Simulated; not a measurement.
# Bi2Te2Se: the equilibrium cell, part 2 of 3

The task: find the equilibrium cell of Bi2Te2Se, and whether it has a gap.

DFT PBEsol, scalar-relativistic, plane waves, PAW. The steps go on from the part before.

### Step 3. Full relaxation

Contents of input.yaml:

```yaml
crystal:
  lattice:
    - [2.16096876, 1.2476359, 10.58557125]
    - [-2.16096876, 1.2476359, 10.58557125]
    - [0.0, -2.49527179, 10.58557125]
  atoms:
    - { symbol: Bi, position: [0.60827876, 0.60827876, 0.60827876] }
    - { symbol: Bi, position: [0.39172124, 0.39172124, 0.39172124] }
    - { symbol: Te, position: [0.21959513, 0.21959513, 0.21959513] }
    - { symbol: Te, position: [0.78040487, 0.78040487, 0.78040487] }
    - { symbol: Se, position: [1.0, 0.0, 0.0] }
basis:
  ecutwfc: 420
kpoints:
  mp_grid: { grid: [12, 12, 12] }
hamiltonian:
  xc: pbesol
scf:
  occupations: { method: gaussian, width: 0.02 }
output:
  forces: true
  stress: true
  eigenvalues: true
relax:
  adjacent_minimum: "off"
  f_tol: 0.005
  max_steps: 80
  cell: { stress_tol: 0.05 }
```

Run with:

```bash
> dft run input.yaml --threads 4 --pin off --max-ram 10240MiB --backend cpu --events-out ev --progress --plain --runs-dir out
```

The log of the run:

```text
Warning: RAYON_NUM_THREADS=4 ignored (pool sized by the plan → 4); use --threads N
basis.fft_grid_basis auto: the FFT boxes are laid along the combinations [[1, 0, -1], [0, 1, -1], [0, 0, 1]] of the cell's own vectors, 4.322, 4.322 and 10.876 Å long. The dense box has 30×30×75 points. Along the cell's own vectors, as sized, it would have 75×75×75, 6.25 times as many. Of the 12 symmetry operations that the crystal satisfies within crystal.symmetry.tolerance (time reversal apart; of a slab, those that keep its plane) the dense box along the cell's own vectors carries 12, and the one as laid loses 8 of those. basis.fft_grid_basis: typed keeps the cell's own vectors: state it where this run's energies or levels are differenced outside the engine with another run's, or held beside a run that keeps those vectors.
Engine: dft, aarch64-unknown-linux-gnu
Pseudopotentials: kind: paw
Pseudopotential: Bi, paw, valence charge 15, recommended cutoff 420 eV (normal), Bi.paw
Pseudopotential: Te, paw, valence charge 16, recommended cutoff 420 eV (normal), Te.paw
Pseudopotential: Se, paw, valence charge 16, recommended cutoff 420 eV (normal), Se.paw
Functional definition: PBEsol
  exchange = pbesol_x
  correlation = pbesol_c
Crystal: 5 atoms, lattice volume = 171.239 Å³
Basis set: ecut = 420 eV, 3335 PW (Γ), FFT grids on a1−a3, a2−a3, a3, exchange–correlation on 60×60×150 points (8 copies of the dense FFT grid, shifted against one another)
Bands: 47, of which v1, the nominal top of the filled ones, is band 39 counted from 1 (38 counted from 0)
Symmetry: 12 space group operations
Space group: R-3m (ITA 166), of the structure as read, at distance tolerance 5.6e-5 Å
k-points: 189 of 1728
Non-local potential: Bi, projectors of the file, l = 0: 2, l = 1: 2, l = 2: 2, l = 3: 2
Non-local potential: Te, projectors of the file, l = 0: 2, l = 1: 2, l = 2: 2, l = 3: 2
Non-local potential: Se, projectors of the file, l = 0: 2, l = 1: 2, l = 2: 3, l = 3: 1
PAW form: soft (Blöchl's): semilocal exchange-correlation on the pseudo side does not see the compensation charge
PAW frozen core: Bi, regenerated for the run's functional, and the local potential with it (the file was generated under x = pbe(κ = 0.804, μ = 0.2195149727645171), c = pbe(β = 0.06672455060314922))
PAW frozen core: Te, regenerated for the run's functional, and the local potential with it (the file was generated under x = pbe(κ = 0.804, μ = 0.2195149727645171), c = pbe(β = 0.06672455060314922))
PAW frozen core: Se, regenerated for the run's functional, and the local potential with it (the file was generated under x = pbe(κ = 0.804, μ = 0.2195149727645171), c = pbe(β = 0.06672455060314922))
PAW one-centre angular grid: Bi, 590 points (default); XC on 64 Gauss nodes
PAW one-centre angular grid: Te, 590 points (default); XC on 64 Gauss nodes
PAW one-centre angular grid: Se, 590 points (default); XC on 64 Gauss nodes
Initial density: superposition of atomic densities (neutral atoms: chi_scale 0, normalization atom), corrected by the library's trained network
Initial wavefunctions: pseudopotential atomic-orbital guess
Functional: x = pbesol(κ = 0.804, μ = 0.12345679012345678), c = pbesol(β = 0.046)
SCF iter   1: F=—  HF=-43712.636914 eV  |F-HF|=—  |Δ(HF+E_count)|=         —  Δρ=2.21e-3  dr2=2.14e-2  ethr=1.77e-3  ⟨swp⟩=8.6  Hψ=38029  notcnv=0  defer=10
preconditioner: auto → Resta (q_TF=auto, 2.393 Å⁻¹)  ε∞=4.1  [insulator: Δε(μ)=0.381 eV  Ē_g=8.587 eV  σ=0.020 eV  W_gap=1.00  n_scr=44 (ndim 8)  ℏωp=15.0 eV  f_vac=0.050  D(μ)=0.00/eV (n_scr^D=0)  ε∞_Penn≈4.1]
SCF iter   2: F=—  HF=-43712.629639 eV  |F-HF|=—  |Δ(HF+E_count)|=   7.28e-3  Δρ=1.03e-3  dr2=2.42e-3  ethr=2.75e-5  ⟨swp⟩=3.0  Hψ=17052  notcnv=0  defer=276
SCF iter   3: F=—  HF=-43712.629491 eV  |F-HF|=—  |Δ(HF+E_count)|=   1.48e-4  Δρ=5.16e-4  dr2=7.10e-4  ethr=3.11e-6  ⟨swp⟩=2.6  Hψ=13109  notcnv=0  defer=276
SCF iter   4: F=—  HF=-43712.629566 eV  |F-HF|=—  |Δ(HF+E_count)|=   7.47e-5  Δρ=1.97e-4  dr2=1.64e-4  ethr=9.10e-7  ⟨swp⟩=2.4  Hψ=15601  notcnv=0  defer=276
SCF iter   5: F=—  HF=-43712.629582 eV  |F-HF|=—  |Δ(HF+E_count)|=   1.60e-5  Δρ=8.41e-5  dr2=1.72e-5  ethr=2.10e-7  ⟨swp⟩=2.1  Hψ=13992  notcnv=0  defer=276
SCF iter   6: F=—  HF=-43712.629466 eV  |F-HF|=—  |Δ(HF+E_count)|=   1.15e-4  Δρ=1.80e-5  dr2=9.78e-7  ethr=2.20e-8  ⟨swp⟩=2.0  Hψ=11060  notcnv=0  defer=276
SCF iter   7: F=-43712.629468 eV  HF=-43712.629468 eV  |F-HF|=5.92e-8  |Δ(HF+E_count)|=   1.10e-6  Δρ=6.30e-6  dr2=9.86e-8  ethr=1.28e-10  ⟨swp⟩=10.0  Hψ=50252  notcnv=0
SCF 1 converged in 7 iterations: F = -43712.629468 eV  dr2 = 9.86e-8
relax step   1: F+E_penalty+E_count = -43712.62946761 eV  Δ(F+E_penalty+E_count) = +0.000e0 eV  max|allowed force component| = 4.341e-2 eV/Å  Δτ_max = 0.0000 Å  P = -1.455 GPa  Ω = 171.239 Å³  (7 SCF iters, dr2 threshold 1.00e-7 eV, accepted)
Crystal: 5 atoms, lattice volume = 157.883 Å³
Basis set: ecut = 420 eV, 3077 PW (Γ), FFT grids on a1−a3, a2−a3, a3, exchange–correlation on 60×60×150 points (8 copies of the dense FFT grid, shifted against one another)
Initial density: handed on by an earlier stage of this run
Initial wavefunctions: those handed on with the density
iter 1 solved again at ethr=3.75e-4 eV; its pass at ethr=3.10e-3 eV (dr2=2.92e-1 eV) is discarded
SCF iter   1: F=—  HF=-43712.703203 eV  |F-HF|=—  |Δ(HF+E_count)|=         —  Δρ=5.39e-3  dr2=2.92e-1  ethr=3.75e-4  ⟨swp⟩=1.9  Hψ=44108  notcnv=0
preconditioner: auto → Resta (q_TF=auto, 2.426 Å⁻¹)  ε∞=4.2  [insulator: Δε(μ)=0.279 eV  Ē_g=8.788 eV  σ=0.020 eV  W_gap=1.00  n_scr=42 (ndim 8)  ℏωp=15.6 eV  f_vac=0.015  D(μ)=0.00/eV (n_scr^D=0)  ε∞_Penn≈4.2]
SCF iter   2: F=—  HF=-43712.677980 eV  |F-HF|=—  |Δ(HF+E_count)|=   2.52e-2  Δρ=2.71e-3  dr2=5.10e-2  ethr=3.75e-4  ⟨swp⟩=3.3  Hψ=12314  notcnv=0  defer=2
SCF iter   3: F=—  HF=-43712.672284 eV  |F-HF|=—  |Δ(HF+E_count)|=   5.70e-3  Δρ=1.51e-3  dr2=2.84e-3  ethr=6.53e-5  ⟨swp⟩=3.0  Hψ=11771  notcnv=0  defer=97
SCF iter   4: F=—  HF=-43712.671928 eV  |F-HF|=—  |Δ(HF+E_count)|=   3.56e-4  Δρ=2.67e-4  dr2=1.20e-4  ethr=3.64e-6  ⟨swp⟩=3.0  Hψ=17546  notcnv=0  defer=110
SCF iter   5: F=—  HF=-43712.671806 eV  |F-HF|=—  |Δ(HF+E_count)|=   1.22e-4  Δρ=9.76e-5  dr2=1.51e-5  ethr=1.53e-7  ⟨swp⟩=2.0  Hψ=16132  notcnv=0  defer=110
SCF iter   6: F=—  HF=-43712.671808 eV  |F-HF|=—  |Δ(HF+E_count)|=   1.52e-6  Δρ=4.29e-5  dr2=2.81e-6  ethr=1.94e-8  ⟨swp⟩=2.0  Hψ=16122  notcnv=0  defer=110
SCF iter   7: F=-43712.671809 eV  HF=-43712.671809 eV  |F-HF|=9.35e-8  |Δ(HF+E_count)|=   1.38e-6  Δρ=8.46e-6  dr2=1.05e-7  ethr=6.41e-10  ⟨swp⟩=6.2  Hψ=41583  notcnv=0
SCF 2 converged in 7 iterations: F = -43712.671809 eV  dr2 = 1.05e-7
relax step   2: F+E_penalty+E_count = -43712.67180933 eV  Δ(F+E_penalty+E_count) = -4.234e-2 eV  max|allowed force component| = 6.281e-2 eV/Å  Δτ_max = 0.1557 Å  P = +0.725 GPa  Ω = 157.883 Å³  energy of the carried Pulay correction = +2.095e-3 eV  (7 SCF iters, dr2 threshold 5.00e-7 eV, accepted)
Crystal: 5 atoms, lattice volume = 159.362 Å³
Basis set: ecut = 420 eV, 3111 PW (Γ), FFT grids on a1−a3, a2−a3, a3, exchange–correlation on 60×60×150 points (8 copies of the dense FFT grid, shifted against one another)
iter 1 solved again at ethr=4.73e-6 eV; its pass at ethr=3.10e-3 eV (dr2=3.69e-3 eV) is discarded
SCF iter   1: F=—  HF=-43712.689716 eV  |F-HF|=—  |Δ(HF+E_count)|=         —  Δρ=7.45e-4  dr2=3.74e-3  ethr=4.73e-6  ⟨swp⟩=3.0  Hψ=51863  notcnv=0
preconditioner: auto → Resta (q_TF=auto, 2.422 Å⁻¹)  ε∞=4.2  [insulator: Δε(μ)=0.147 eV  Ē_g=8.759 eV  σ=0.020 eV  W_gap=1.00  n_scr=42 (ndim 8)  ℏωp=15.6 eV  f_vac=0.017  D(μ)=0.00/eV (n_scr^D=0)  ε∞_Penn≈4.2]
SCF iter   2: F=—  HF=-43712.689192 eV  |F-HF|=—  |Δ(HF+E_count)|=   5.24e-4  Δρ=4.76e-4  dr2=8.21e-4  ethr=4.73e-6  ⟨swp⟩=2.0  Hψ=10329  notcnv=0
SCF iter   3: F=—  HF=-43712.689093 eV  |F-HF|=—  |Δ(HF+E_count)|=   9.95e-5  Δρ=2.49e-4  dr2=2.80e-4  ethr=1.05e-6  ⟨swp⟩=2.2  Hψ=12670  notcnv=0
SCF iter   4: F=—  HF=-43712.688939 eV  |F-HF|=—  |Δ(HF+E_count)|=   1.53e-4  Δρ=7.14e-5  dr2=1.24e-5  ethr=3.59e-7  ⟨swp⟩=2.0  Hψ=9910  notcnv=0
SCF iter   5: F=—  HF=-43712.688941 eV  |F-HF|=—  |Δ(HF+E_count)|=   1.56e-6  Δρ=2.34e-5  dr2=7.00e-7  ethr=1.59e-8  ⟨swp⟩=2.0  Hψ=16254  notcnv=0
SCF iter   6: F=-43712.688941 eV  HF=-43712.688941 eV  |F-HF|=9.17e-8  |Δ(HF+E_count)|=   2.16e-7  Δρ=8.66e-6  dr2=1.64e-7  ethr=6.41e-10  ⟨swp⟩=7.0  Hψ=41245  notcnv=0
SCF 3 converged in 6 iterations: F = -43712.688941 eV  dr2 = 1.64e-7
relax step   3: F+E_penalty+E_count = -43712.68894112 eV  Δ(F+E_penalty+E_count) = -1.713e-2 eV  max|allowed force component| = 5.168e-2 eV/Å  Δτ_max = 0.0100 Å  P = +0.214 GPa  Ω = 159.362 Å³  energy of the carried Pulay correction = +1.854e-3 eV  (6 SCF iters, dr2 threshold 5.00e-7 eV, accepted)
[... 13 lines left out ...]
relax step   4: F+E_penalty+E_count = -43712.69302421 eV  Δ(F+E_penalty+E_count) = -4.083e-3 eV  max|allowed force component| = 2.033e-2 eV/Å  Δτ_max = 0.0651 Å  P = +0.046 GPa  Ω = 157.871 Å³  energy of the carried Pulay correction = +2.097e-3 eV  (8 SCF iters, dr2 threshold 3.04e-7 eV, accepted)
[... 12 lines left out ...]
relax step   5: F+E_penalty+E_count = -43712.69341967 eV  Δ(F+E_penalty+E_count) = -3.955e-4 eV  max|allowed force component| = 1.308e-2 eV/Å  Δτ_max = 0.0247 Å  P = -0.040 GPa  Ω = 158.795 Å³  energy of the carried Pulay correction = +1.946e-3 eV  (7 SCF iters, dr2 threshold 2.58e-8 eV, accepted)
[... 10 lines left out ...]
relax step   6: F+E_penalty+E_count = -43712.69350528 eV  Δ(F+E_penalty+E_count) = -8.561e-5 eV  max|allowed force component| = 6.611e-4 eV/Å  Δτ_max = 0.0038 Å  P = -0.002 GPa  Ω = 158.595 Å³  energy of the carried Pulay correction = +1.979e-3 eV  (6 SCF iters, dr2 threshold 1.07e-8 eV, accepted)
Basis set: ecut = 420 eV, 3105 PW (Γ), FFT grids on a1−a3, a2−a3, a3, exchange–correlation on 60×60×144 points (8 copies of the dense FFT grid, shifted against one another)
Initial wavefunctions: pseudopotential atomic-orbital guess (no wavefunctions were taken with the density)
iter 1 solved again at ethr=2.59e-7 eV; its pass at ethr=3.10e-3 eV (dr2=2.02e-4 eV) is discarded
SCF iter   1: F=—  HF=-43712.691606 eV  |F-HF|=—  |Δ(HF+E_count)|=         —  Δρ=8.00e-5  dr2=1.76e-6  ethr=2.59e-7  ⟨swp⟩=4.0  Hψ=63540  notcnv=0
preconditioner: auto → Resta (q_TF=auto, 2.424 Å⁻¹)  ε∞=4.2  [insulator: Δε(μ)=0.031 eV  Ē_g=8.747 eV  σ=0.020 eV  W_gap=0.73  n_scr=42 (ndim 8)  ℏωp=15.6 eV  f_vac=0.014  D(μ)=0.04/eV (n_scr^D=0)  ε∞_Penn≈4.2]
SCF iter   2: F=—  HF=-43712.691614 eV  |F-HF|=—  |Δ(HF+E_count)|=   7.29e-6  Δρ=4.09e-5  dr2=4.57e-7  ethr=2.25e-9  ⟨swp⟩=2.1  Hψ=15926  notcnv=0
SCF iter   3: F=—  HF=-43712.691614 eV  |F-HF|=—  |Δ(HF+E_count)|=   3.39e-7  Δρ=7.43e-6  dr2=2.29e-8  ethr=5.86e-10  ⟨swp⟩=2.0  Hψ=13751  notcnv=0
SCF iter   4: F=—  HF=-43712.691614 eV  |F-HF|=—  |Δ(HF+E_count)|=   8.34e-9  Δρ=1.54e-6  dr2=1.91e-9  ethr=2.94e-11  ⟨swp⟩=2.0  Hψ=16255  notcnv=0
SCF iter   5: F=—  HF=-43712.691614 eV  |F-HF|=—  |Δ(HF+E_count)|=  3.78e-10  Δρ=2.95e-7  dr2=5.39e-10  ethr=2.45e-12  ⟨swp⟩=2.0  Hψ=16255  notcnv=0
SCF iter   6: F=—  HF=-43712.691614 eV  |F-HF|=—  |Δ(HF+E_count)|=  7.28e-11  Δρ=1.49e-7  dr2=6.25e-11  ethr=1.00e-12  ⟨swp⟩=1.2  Hψ=8974  notcnv=0
SCF iter   7: F=-43712.691614 eV  HF=-43712.691614 eV  |F-HF|=2.18e-11  |Δ(HF+E_count)|=    0.00e0  Δρ=4.50e-8  dr2=3.71e-12  ethr=1.00e-12  ⟨swp⟩=4.3  Hψ=27814  notcnv=0
SCF 7 converged in 7 iterations: F = -43712.691614 eV  dr2 = 3.71e-12
relax step   7: F+E_penalty+E_count = -43712.69161397 eV  Δ(F+E_penalty+E_count) = +1.891e-3 eV  max|allowed force component| = 5.769e-4 eV/Å  Δτ_max = 0.0000 Å  P = -0.004 GPa  Ω = 158.595 Å³  stress off target by 9.70e-3 GPa  SCF on the basis re-selected at this cell (its energy is not comparable with the rows above)  (7 SCF iters)
basis re-selected at this cell: Δ(F+E_penalty+E_count) = +1.891e-3 eV, ΔP = -0.002 GPa vs the last step (what re-selecting the basis moved, of the pressure what is left beyond the Pulay correction that the steps carried, after the strain that the cell walked since its last selection, with what the two solves' SCF thresholds leave and, on support functions, any second-order correction that the steps lacked; it is no measure of the basis error at this ecutwfc). The dense FFT grid was sized anew with the basis: this SCF ran on 30×30×72 points, the steps before it on 30×30×75, so part of this shift can come from that change (see relax.cell in the input reference). This SCF's stress stands 9.70e-3 GPa from its target on what of the cell is left free (relax.cell.stress_tol is 5.00e-2 GPa) and its largest allowed force component is 5.77e-4 eV/Å (relax.f_tol is 5.00e-3 eV/Å): within both
SCF converged after 7 iterations
Free energy (F): -43712.691614 eV
Harris-Foulkes:  -43712.691614 eV  (|F-HF|=2.18e-11)
Internal energy: -43712.691607 eV  (E = F + TS)
E sigma→0 (E₀):  -43712.691610 eV
Entropy (-TS):   -0.000007 eV (-0.001 meV/atom)
Fermi energy:    9.289365 eV
--- Per-component energies (eV) ---
  E_band       = -1105.698751
  E_kinetic    = 1083.566603
  E_local      = -8224.427608  (includes V_loc(G=0)·N_el)
  E_nonlocal   = -81.682224
  E_hartree    = 3914.689386
  E_xc         = -651.902539
  E_vxc        = -596.054900  (∫ρ·V_xc dr)
  E_paw        = -32055.323277  (= ΣΔE_a)
  E_vpaw       = -1116.477552  (= ΣTr[D̂ρ^β])
  E_aug_tail   = -0.001876  (compensation charges beyond the density's cutoff)
  E_ewald      = -7699.547658
  E_core_change = 1.937585  (= ΣΔE_core)
  E_smearing   = -0.000007  (= −TS)
  E_closure    = -0.000000  (closes the sum)
  Σ components = -43712.691614   (vs F -43712.691614, Δ=0.00e0)
--- Forces (eV/Å), atoms counted from 1 ---
  atom   1  Bi     0.00000000    -0.00000000    -0.00057690
  atom   2  Bi    -0.00000000     0.00000000     0.00057690
  atom   3  Te     0.00000000    -0.00000000    -0.00034592
  atom   4  Te    -0.00000000     0.00000000     0.00034592
  atom   5  Se     0.00000000     0.00000000     0.00000000
  max |Σ_I F_I| component: 4.92e-18 eV/Å
--- Stress (GPa, compression-positive) ---
       -0.001707       0.000000      -0.000000
        0.000000      -0.001707      -0.000000
       -0.000000      -0.000000      -0.009698
  P = ⅓ Tr σ = -0.0044 GPa (-0.044 kbar)
--- Band table (eV; the first three rows and the last of 189) ---
  k-point 0: bands = ["-38.2494", "-38.2477", "-38.2477", "-38.2366", "-38.2366", "-27.3316", "-27.3316", "-27.3267", "-27.3259", "-27.3256", "-27.3256", "-27.3232", "-27.3232", "-27.3216", "-27.3216", "-13.8405", "-13.8405", "-13.8373", "-13.8373", "-13.8285", "-13.8266", "-13.8253", "-13.8253", "-13.8200", "-13.8200", "-4.8289", "-3.5014", "-2.8470", "0.3766", "0.5108", "6.8251", "7.0830", "7.0830", "7.2365", "7.7814", "7.7814", "8.3429", "8.3429", "9.2737", "9.3050", "10.1276", "10.1276", "11.2208", "11.5981", "11.5981", "14.7404", "14.8513"]
  k-point 1: bands = ["-38.2494", "-38.2477", "-38.2477", "-38.2366", "-38.2366", "-27.3316", "-27.3316", "-27.3266", "-27.3263", "-27.3256", "-27.3253", "-27.3231", "-27.3230", "-27.3216", "-27.3216", "-13.8413", "-13.8394", "-13.8379", "-13.8364", "-13.8280", "-13.8267", "-13.8253", "-13.8250", "-13.8205", "-13.8198", "-4.7716", "-3.4450", "-2.8054", "0.3104", "0.4768", "6.3427", "6.7571", "6.9060", "7.3649", "7.7782", "7.8862", "8.1021", "8.1468", "8.7221", "9.9556", "10.4246", "10.7320", "11.3004", "11.4365", "11.5612", "14.3561", "14.6352"]
  k-point 2: bands = ["-38.2494", "-38.2477", "-38.2477", "-38.2366", "-38.2366", "-27.3316", "-27.3315", "-27.3268", "-27.3263", "-27.3256", "-27.3250", "-27.3231", "-27.3227", "-27.3216", "-27.3214", "-13.8438", "-13.8398", "-13.8369", "-13.8340", "-13.8283", "-13.8260", "-13.8249", "-13.8236", "-13.8212", "-13.8194", "-4.6032", "-3.2808", "-2.6861", "0.0925", "0.3776", "5.8216", "6.0592", "6.5726", "6.5787", "7.6132", "7.8437", "8.0630", "8.1794", "8.5441", "10.3964", "10.9243", "10.9318", "11.3433", "11.5531", "12.2056", "13.6672", "14.5408"]
  k-point 188: bands = ["-38.2494", "-38.2477", "-38.2477", "-38.2366", "-38.2366", "-27.3316", "-27.3316", "-27.3267", "-27.3259", "-27.3256", "-27.3256", "-27.3232", "-27.3232", "-27.3216", "-27.3216", "-13.8405", "-13.8405", "-13.8373", "-13.8373", "-13.8285", "-13.8267", "-13.8253", "-13.8253", "-13.8200", "-13.8200", "-4.7909", "-3.7492", "-2.4643", "-0.3957", "1.1772", "6.4215", "7.0749", "7.0749", "7.7819", "8.0040", "8.0040", "8.0400", "8.0400", "8.5223", "10.0587", "10.5154", "10.5154", "11.0302", "11.2076", "11.2076", "14.3261", "15.1256"]
--- Relaxed structure (6 steps of the walk, 6 accepted, 1 SCFs on fresh bases) ---
  F+E_penalty+E_count = -43712.69161397 eV   max|allowed force component| = 5.769e-4 eV/Å   (the final SCF, on the basis selected at the relaxed cell)
  cell:  # Å, volume = 158.5951 Å³
    - [2.1440203315612067, 1.2378507171430018, 9.959588900872113]
    - [-2.1440203315612067, 1.2378507171430018, 9.959588900872113]
    - [-8.098806121325556e-34, -2.4757014295816786, 9.9595889014568]
  atoms:
    - { symbol: Bi, position: [0.6056305913104728, 0.6056305913104728, 0.605630591310473] }
    - { symbol: Bi, position: [0.39436940868952697, 0.39436940868952697, 0.394369408689527] }
    - { symbol: Te, position: [0.2131767935731815, 0.2131767935731815, 0.2131767935731815] }
    - { symbol: Te, position: [0.7868232064268185, 0.7868232064268185, 0.7868232064268186] }
    - { symbol: Se, position: [0.9999999999999998, -1.1102230246251565e-16, 0.0] }
```

Run time: 2.8 min. Hardware: 4 threads of Arm Neoverse V1, shared host; peak memory 1.3 GiB.

The steps of the relaxation:

| step | energy from step 1 (eV/cell) | largest force component (eV/Å) | pressure (GPa) | volume (Å³) |
| --- | --- | --- | --- | --- |
| 1 | 0.0000 | 0.0434 | -1.45 | 171.24 |
| 2 | -0.0423 | 0.0628 | 0.72 | 157.88 |
| 3 | -0.0595 | 0.0517 | 0.21 | 159.36 |
| 4 | -0.0636 | 0.0203 | 0.05 | 157.87 |
| 5 | -0.0640 | 0.0131 | -0.04 | 158.80 |
| 6 | -0.0640 | 0.0007 | 0.00 | 158.60 |
| 7 | -0.0621 | 0.0006 | 0.00 | 158.60 |

Step 1 is the start. Step 7 repeats the geometry before it on a plane-wave basis chosen anew for that cell, so its energy need not be comparable with the rows above.

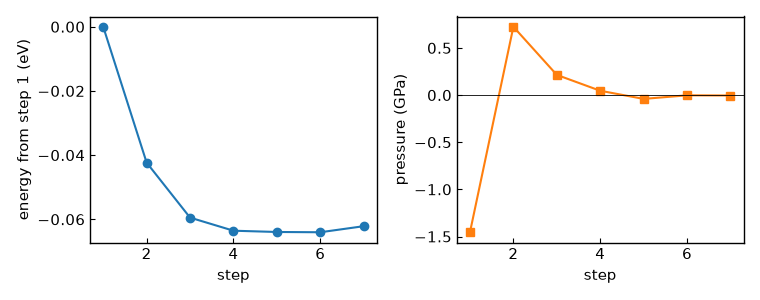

Energy and pressure along the relaxation.

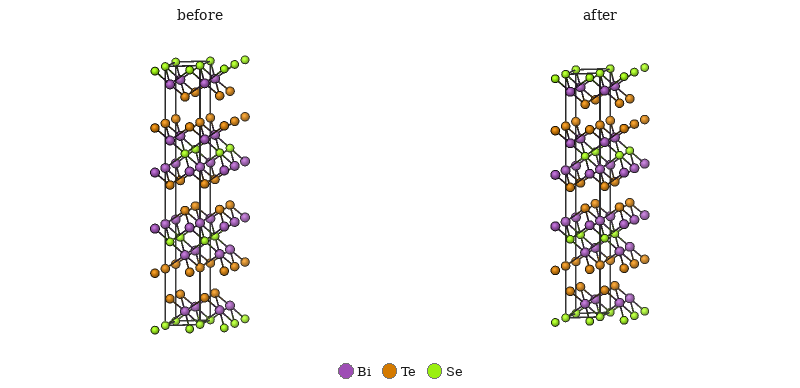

The structure before (left) and after (right) the relaxation, drawn at the same scale.

Lengths and angles in the start's conventional setting:

|  | before | after | change |
| --- | --- | --- | --- |
| a (Å) | 4.322 | 4.288 | -0.8 % |
| b (Å) | 4.322 | 4.288 | -0.8 % |
| c (Å) | 31.757 | 29.879 | -5.9 % |
| volume (Å³/atom) | 34.25 | 31.72 | -7.4 % |
| shortest distance (Å) | 3.052 | 3.041 | -0.4 % |
| space group (0.01 Å) | R-3m | R-3m | same |

The run keeps the 12 symmetry operations of the start, so it could not have lowered the symmetry.

(Continued in part 3 of 3.)
